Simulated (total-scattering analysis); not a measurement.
# Glassy 95SiO₂–3K₂O–2TiO₂ (mol %): G(r) peak by peak

Glassy 95SiO₂–3K₂O–2TiO₂ (mol %) at 300 K, in a periodic box of 600 atoms; classical molecular dynamics, Morse and Coulomb pair potential with partial charges (Pedone, Malavasi, Menziani, Cormack and Segre, J. Phys. Chem. B 110, 11780 (2006)). The density is 2.37 g/cm³. All curves are averages over 8.0 ps. How it was made: 600 atoms placed at random at 2.24 g/cm³, melted at 4000 K for 8 ps, cooled at 200 K/ps. So fast a quench leaves no time for crystals.

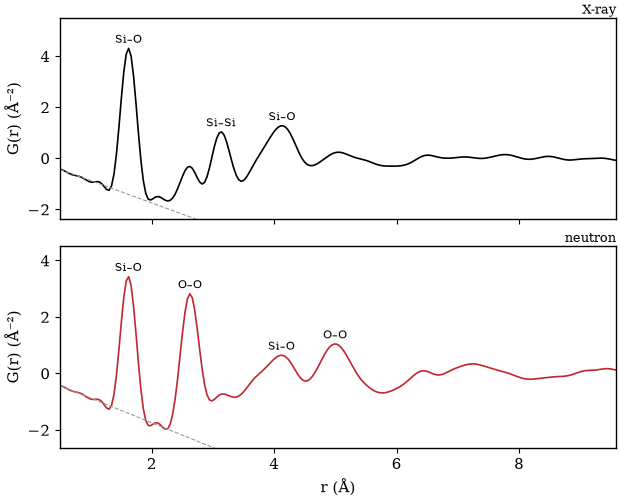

In the X-ray curve the peak at 1.62 Å comes mainly from Si–O pairs, that at 3.13 Å from Si–Si pairs and that at 4.12 Å from Si–O pairs. In the neutron curve the peak at 1.61 Å comes mainly from Si–O pairs, that at 2.62 Å from O–O pairs, that at 4.12 Å from Si–O pairs and that at 4.99 Å from O–O pairs. X-rays bring out Si–Si (19 % of their weight at Q = 0, 6 % for neutrons), neutrons O–O (54 % against 26 %). At small r no two atoms meet, and G(r) follows −4πρ₀r (dashed) with ρ₀ = 0.0696 atoms per Å³. Measured curves are checked by that slope. The curves include the broadening of a measurement up to Q = 20 Å⁻¹ with a Lorch window.

Values given without a source come from calculations.

Cost of the run (LAMMPS, dynamics of 20875 steps in all, K6Ti2Si95O197, 600 atoms): 59 s of wall time on 1 thread of AMD EPYC 9R45 (Zen 5), shared host.
